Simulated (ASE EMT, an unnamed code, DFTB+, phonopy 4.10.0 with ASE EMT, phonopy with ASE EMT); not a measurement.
The system is Al2Pt, space group Fm-3m.

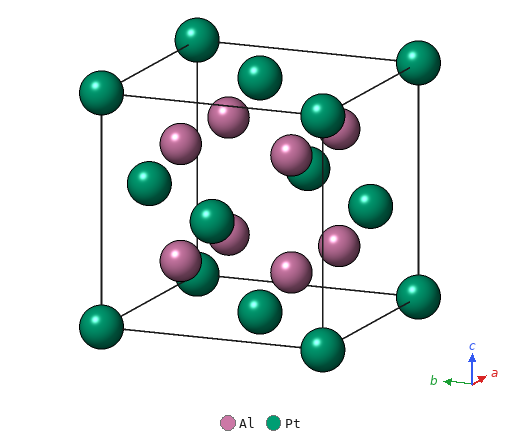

The structure (aluminium pink, platinum teal). Some periodic images of atoms are drawn too.

```
Al Pt
1.0
    -3.16461    0.00000    3.16461
     0.00000    3.16461    3.16461
    -3.16461    3.16461    0.00000
Al Pt
2 1
Direct
  0.75000 0.75000 0.75000
  0.25000 0.25000 0.25000
  0.00000 0.00000 0.00000
```

Level of theory: effective-medium theory potential, in phonopy 4.10.0 with ASE EMT 3.29. Settings: 4×4×4 k-mesh, own relaxed cell on, 3×3×3 supercell, displacement 0.01 Å, n displaced cells 2, force model EMT.

Phonopy on the run's constants, 15x15x15 mesh, Gaussian sigma 2.0 cm-1.

The database entry behind the starting cell differs from later determinations by our own check (0.1 to 0.3 % short, probably kX units), so it need not match the best structure at ambient conditions.

Question: What does the calculation give for the phonon density of states against wavenumber?

The top quarter of the spectrum is 91 % motion of Al, the lightest element. The most distinct maxima of the phonon density of states (Al) lie at 168.8 and 197.6 cm⁻¹, the highest at 198 cm⁻¹.

The phonon density of states has structure finer than the step of the table below, so its rows give means over 10 cm⁻¹, whole bins alone (the curve runs from -10 to 231 cm⁻¹). Peaks (cm⁻¹: height): Al 168.8: 0.153, 197.6: 0.187; Pt 33.9: 0.0799, 68.8: 0.0365, 196.1: 0.0359.

The phonon density of states by wavenumber; means over each step; values in 1/cm⁻¹/cell:

```tsv
wavenumber (cm⁻¹)	Al	Pt
0	7.4e-5	2.7e-4
10	0.00116	0.00434
20	0.00439	0.0170
30	0.0136	0.0573
40	0.0136	0.0621
50	0.00564	0.0274
60	0.00537	0.0284
70	0.00429	0.0307
80	0.00166	0.0164
90	3.1e-4	0.00595
100	3.0e-6	1.6e-4
110	0	0
120	0	0
130	0	0
140	2.8e-6	0
150	0.00855	7.2e-5
160	0.0747	0.00123
170	0.140	0.00361
180	0.0621	0.00550
190	0.0598	0.0120
200	0.150	0.0248
210	0.0533	0.00281
220	0.00187	2.1e-5
```

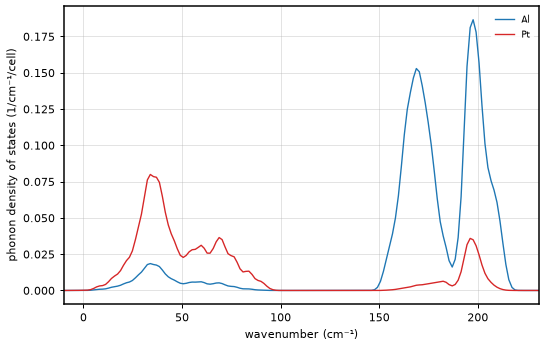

Phonon density of states against wavenumber.

Run time: 0.64 s on 1 thread of Intel Xeon Platinum 8488C (Sapphire Rapids), shared host (ASE EMT, forces on displaced supercells, Al2Pt, 3 atoms in the unit cell, supercell 3×3×3).

[Host names and launcher messages were left out of these logs when they were recorded.]

[Logs are printed without paths, hosts, clocks, repeated set-up lines and the standing remarks that a program may print on its own settings, such as how far it seeks lower states.]

[Hosts, paths, dates, database ids (printed as entryN), source tags and the programs' standing remarks are cut or masked in the printed files.]
